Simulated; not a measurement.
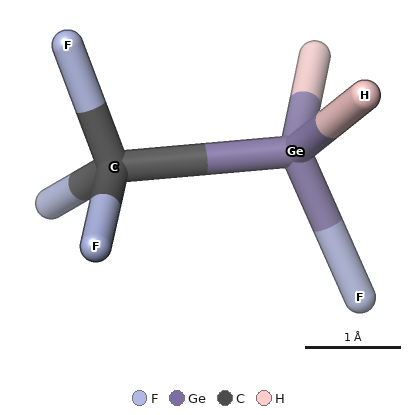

*The input geometry (stick view, seen at a tilt). Sticks mark near contacts.*

Geometry relaxation, with input and output: CH2F4Ge

The run: geometry relaxation of CH2F4Ge, SMILES [F][GeH2][C](F)(F)F. Method and program: RKS PBE-D4/def2-SVP.

The geometry: force-field start.

**The input**
```yaml
crystal:
  periodic: [false, false, false]
  atoms:
    - {symbol: F, position_ang: [-1.282300, -1.822100, 0.341000]}
    - {symbol: Ge, position_ang: [0.184600, -0.922100, 0.128800]}
    - {symbol: C, position_ang: [-0.199700, 0.973900, -0.162200]}
    - {symbol: F, position_ang: [-0.865200, 1.144700, -1.285900]}
    - {symbol: F, position_ang: [1.030500, 1.639600, -0.322800]}
    - {symbol: F, position_ang: [-0.842100, 1.495400, 0.943800]}
    - {symbol: H, position_ang: [0.972600, -1.484600, -1.093800]}
    - {symbol: H, position_ang: [1.093600, -1.081900, 1.395400]}
basis:
  gaussian: {orbitals: def2-SVP}
hamiltonian: {xc: pbe, dispersion: d4}
relax: {f_tol: 0.03, max_steps: 200}
```

Machine: 4 threads of Arm Neoverse V1, 23 GiB of memory available, shared host.

Launched with:
```bash
dft run in.yaml --threads 4 --pin off --events-out ev --progress --plain --max-ram 10444MiB
```

**What the program printed**
```
Functional definition: PBE
  name "PBE"
  cite "Perdew, Burke & Ernzerhof, Phys. Rev. Lett. 77, 3865 (1996) doi:10.1103/PhysRevLett.77.3865"
  parent pbe
  parameter kappa = 0.804
  parameter beta = 0.06672455060314922
  exchange = pbe_x(kappa = kappa, mu = beta*pi^2/3)
  correlation = pbe_c(beta = beta)
1217 factors; their error is unknown
mean field evaluation 1: about -68416.2331 eV, gradient 4.9e1 eV
mean field evaluation 2: about -68404.0430 eV, gradient 1.0e2 eV
mean field evaluation 4: about -68419.4798 eV, gradient 4.9e0 eV
mean field evaluation 8: about -68419.5146 eV, gradient 1.4e-1 eV
mean field evaluation 16: about -68419.4280 eV, gradient 1.8e-4 eV
mean field -68419.42799776 eV, -2514.3676025638 hartree, gradient 7.2e-5 eV, S^2 0.000000; 0 other end points of the search recorded, 0 dependent functions left out
the calculation of the forces begins
reference -68419.42802438 eV, -2514.3676035419 hartree; 38, 38 occupied and 74, 74 virtual orbitals, 1217 factors
relax step   1: F+E_penalty+E_count = -68419.57836611 eV  Δ(F+E_penalty+E_count) = +0.000e0 eV  max|allowed force component| = 1.690e0 eV/Å  Δτ_max = 0.0000 Å  (27 SCF iters, accepted)
these checks for a lower state are left out or cut short: starts, cluster_reference, orbital_swaps, neighbouring_geometries, increment
1217 factors; their error is unknown
mean field -68419.58580750 eV, -2514.3734019647 hartree, gradient 2.6e-5 eV, S^2 0.000000; 0 other end points of the search recorded, 0 dependent functions left out
the calculation of the forces begins
reference -68419.58583376 eV, -2514.3734029299 hartree; 38, 38 occupied and 74, 74 virtual orbitals, 1217 factors
relax step   2: F+E_penalty+E_count = -68419.73576253 eV  Δ(F+E_penalty+E_count) = -1.574e-1 eV  max|allowed force component| = 8.985e-1 eV/Å  Δτ_max = 0.0870 Å  (28 SCF iters, accepted)
these checks for a lower state are left out or cut short: starts, cluster_reference, orbital_swaps, neighbouring_geometries, increment
1217 factors; their error is unknown
mean field evaluation 32: about -68419.6160 eV, gradient 7.6e-6 eV
mean field -68419.61598873 eV, -2514.3745111045 hartree, gradient 7.6e-6 eV, S^2 0.000000; 0 other end points of the search recorded, 0 dependent functions left out
the calculation of the forces begins
reference -68419.61601504 eV, -2514.3745120712 hartree; 38, 38 occupied and 74, 74 virtual orbitals, 1217 factors
relax step   3: F+E_penalty+E_count = -68419.76561615 eV  Δ(F+E_penalty+E_count) = -2.985e-2 eV  max|allowed force component| = 3.310e-1 eV/Å  Δτ_max = 0.0257 Å  (29 SCF iters, accepted)
these checks for a lower state are left out or cut short: starts, cluster_reference, orbital_swaps, neighbouring_geometries, increment
1217 factors; their error is unknown
mean field -68419.61776581 eV, -2514.3745764107 hartree, gradient 8.1e-6 eV, S^2 0.000000; 0 other end points of the search recorded, 0 dependent functions left out
the calculation of the forces begins
reference -68419.61779212 eV, -2514.3745773777 hartree; 38, 38 occupied and 74, 74 virtual orbitals, 1217 factors
relax step   4: F+E_penalty+E_count = -68419.76738260 eV  Δ(F+E_penalty+E_count) = -1.766e-3 eV  max|allowed force component| = 2.065e-1 eV/Å  Δτ_max = 0.0148 Å  (29 SCF iters, accepted)
these checks for a lower state are left out or cut short: starts, cluster_reference, orbital_swaps, neighbouring_geometries, increment
1217 factors; their error is unknown
mean field -68419.61955206 eV, -2514.3746420543 hartree, gradient 8.9e-6 eV, S^2 0.000000; 0 other end points of the search recorded, 0 dependent functions left out
the calculation of the forces begins
reference -68419.61957839 eV, -2514.3746430218 hartree; 38, 38 occupied and 74, 74 virtual orbitals, 1217 factors
relax step   5: F+E_penalty+E_count = -68419.76916104 eV  Δ(F+E_penalty+E_count) = -1.778e-3 eV  max|allowed force component| = 2.591e-2 eV/Å  Δτ_max = 0.0105 Å  (30 SCF iters, accepted)
1217 factors; their error is unknown
mean field evaluation 64: about -68419.6196 eV, gradient 1.6e-4 eV
```

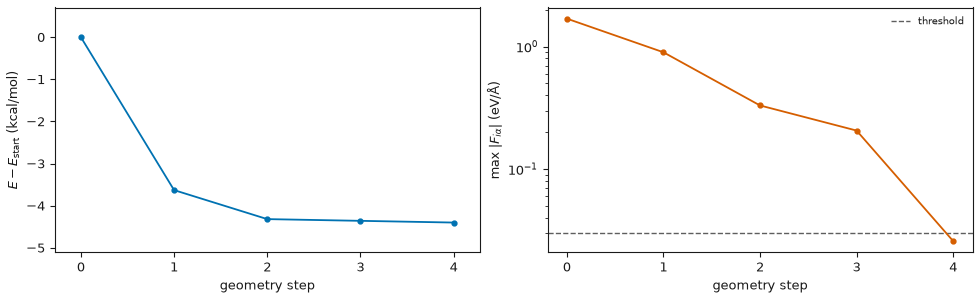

*Progress of the relaxation, step by step (the first geometry is step 0 here and step 1 in the log).*

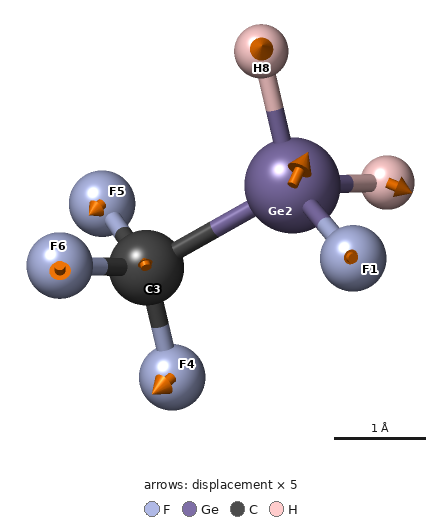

*The starting structure with the displacements as orange arrows, magnified 5 times (ball-and-stick view, seen at a tilt). The two geometries are laid on each other by the best rigid fit.*

The largest move after the best rigid fit is that of Ge2, 0.090 Å. By element the largest moves are Ge 0.090 Å, F 0.067 Å, H 0.067 Å, C 0.028 Å. Among the contacts that change: Ge2–C3 1.956 → 2.009 Å, C3–F5 1.408 → 1.362 Å, C3–F4 1.317 → 1.351 Å, C3–F6 1.381 → 1.351 Å. Among the angles that change: H7–Ge2–H8 107.7° → 115.4°, F4–C3–F6 113.5° → 108.0°, F1–Ge2–C3 110.8° → 106.9°. The energy falls by 4.40 kcal/mol in 4 geometry steps. Largest force component: 1.7 eV/Å at the start, 0.026 eV/Å at the end. (Atoms are counted from 1 in the order of the input.)

```
mean field -68419.61955206 eV, -2514.3746420543 hartree, gradient 8.9e-6 eV, S^2 0.000000; 1 other end points of the search recorded, 0 dependent functions left out
the calculation of the forces begins
reference -68419.61957839 eV, -2514.3746430218 hartree; 38, 38 occupied and 74, 74 virtual orbitals, 1217 factors
Total energy: -68419.76918737 eV, -2514.3801410505 hartree
Atom 0 at    -1.261348    -1.803401     0.333650 Å, force     0.017596     0.014801    -0.003930 eV/Å
Atom 1 at     0.266722    -0.958344     0.131975 Å, force    -0.025910    -0.008434     0.004792 eV/Å
Atom 2 at    -0.173057     0.980180    -0.157469 Å, force     0.008809     0.003624    -0.003486 eV/Å
Atom 3 at    -0.916816     1.183706    -1.266731 Å, force     0.006168    -0.012896     0.002023 eV/Å
Atom 4 at     0.994707     1.664070    -0.308947 Å, force    -0.018260     0.010083     0.003881 eV/Å
Atom 5 at    -0.833852     1.517392     0.891730 Å, force     0.013220    -0.004737    -0.004179 eV/Å
Atom 6 at     0.953780    -1.531093    -1.127924 Å, force    -0.002141     0.002308    -0.005169 eV/Å
Atom 7 at     1.061862    -1.109610     1.448017 Å, force     0.000516    -0.004750     0.006069 eV/Å
Dipole moment:     0.387969    -0.118550     0.000125 e Å
```

**Trajectory as extended XYZ (Å, eV, eV/Å), 5 frames, from step=1 to step=5**
```
8
Properties=species:S:1:pos:R:3:forces:R:3 step=1 energy=-68419.57837
F    -1.2823   -1.8221    0.3410   -0.5377  -0.2086   0.0514
Ge    0.1846   -0.9221    0.1288    1.6902  -0.6532   0.2475
C    -0.1997    0.9739   -0.1622    1.4123   0.4462   1.0751
F    -0.8652    1.1447   -1.2859   -0.9876   0.6877  -0.4467
F     1.0305    1.6396   -0.3228   -1.1950  -0.4584   0.4292
F    -0.8421    1.4954    0.9438    0.2931   0.0983  -1.2615
H     0.9726   -1.4846   -1.0938   -0.3043   0.0466  -0.0038
H     1.0936   -1.0819    1.3954   -0.3710   0.0414  -0.0912
8
Properties=species:S:1:pos:R:3:forces:R:3 step=2 energy=-68419.73576
F    -1.2516   -1.7982    0.3386   -0.2668  -0.1713   0.0474
Ge    0.2644   -0.9556    0.1377    0.3772  -0.1222  -0.0493
C    -0.1922    0.9566   -0.1668    0.8099   0.8985   0.6453
F    -0.8938    1.1829   -1.2762   -0.4478   0.0132  -0.2114
F     1.0028    1.6509   -0.3082   -0.4713  -0.3948   0.1259
F    -0.8371    1.5118    0.9049    0.0996  -0.2627  -0.5578
H     0.9371   -1.5099   -1.1508   -0.0297   0.0300   0.1755
H     1.0625   -1.0956    1.4651   -0.0710   0.0092  -0.1756
8
Properties=species:S:1:pos:R:3:forces:R:3 step=3 energy=-68419.76562
F    -1.2545   -1.8075    0.3406   -0.0499  -0.0286   0.0045
Ge    0.2682   -0.9593    0.1329   -0.0187   0.0022  -0.0566
C    -0.1810    0.9730   -0.1634    0.3310   0.2613   0.2286
F    -0.9095    1.1935   -1.2700   -0.1296  -0.0244  -0.1232
F     0.9988    1.6580   -0.3026   -0.1662  -0.1316   0.0042
F    -0.8354    1.5142    0.8915   -0.0090  -0.0722  -0.0883
H     0.9458   -1.5279   -1.1346    0.0142  -0.0031   0.0191
H     1.0596   -1.1011    1.4500    0.0283  -0.0036   0.0117
8
Properties=species:S:1:pos:R:3:forces:R:3 step=4 energy=-68419.76738
F    -1.2653   -1.8131    0.3341    0.1514   0.0968  -0.0210
Ge    0.2633   -0.9570    0.1326   -0.1141  -0.0801   0.0024
C    -0.1710    0.9822   -0.1574   -0.0495  -0.2065  -0.0329
F    -0.9173    1.1843   -1.2645    0.0080   0.0285  -0.0455
F     0.9994    1.6559   -0.3112    0.0122   0.0983   0.0105
F    -0.8317    1.5139    0.8912    0.0076   0.0968   0.0719
H     0.9545   -1.5223   -1.1290   -0.0103  -0.0126   0.0064
H     1.0600   -1.1010    1.4486   -0.0052  -0.0214   0.0083
8
Properties=species:S:1:pos:R:3:forces:R:3 step=5 energy=-68419.76916
F    -1.2613   -1.8034    0.3337    0.0176   0.0148  -0.0039
Ge    0.2667   -0.9583    0.1320   -0.0259  -0.0084   0.0048
C    -0.1731    0.9802   -0.1575    0.0088   0.0036  -0.0035
F    -0.9168    1.1837   -1.2667    0.0062  -0.0129   0.0020
F     0.9947    1.6641   -0.3089   -0.0183   0.0101   0.0039
F    -0.8339    1.5174    0.8917    0.0132  -0.0047  -0.0042
H     0.9538   -1.5311   -1.1279   -0.0021   0.0023  -0.0052
H     1.0619   -1.1096    1.4480    0.0005  -0.0047   0.0061
```

**Summary**

| quantity | value |
| --- | --- |
| outcome | converged |
| total energy | −68419.7692 eV |
| mean-field energy | −68419.6196 eV |
| dispersion energy | −0.1496 eV |
| SCF solution under orbital rotations | stable |
| largest force (length of the vector) at the end | 0.028 eV/Å |
| dipole moment | 1.95 D |
| wall time | 6.5 s (CPU time 23 s) |
| peak memory | 0.17 GiB |
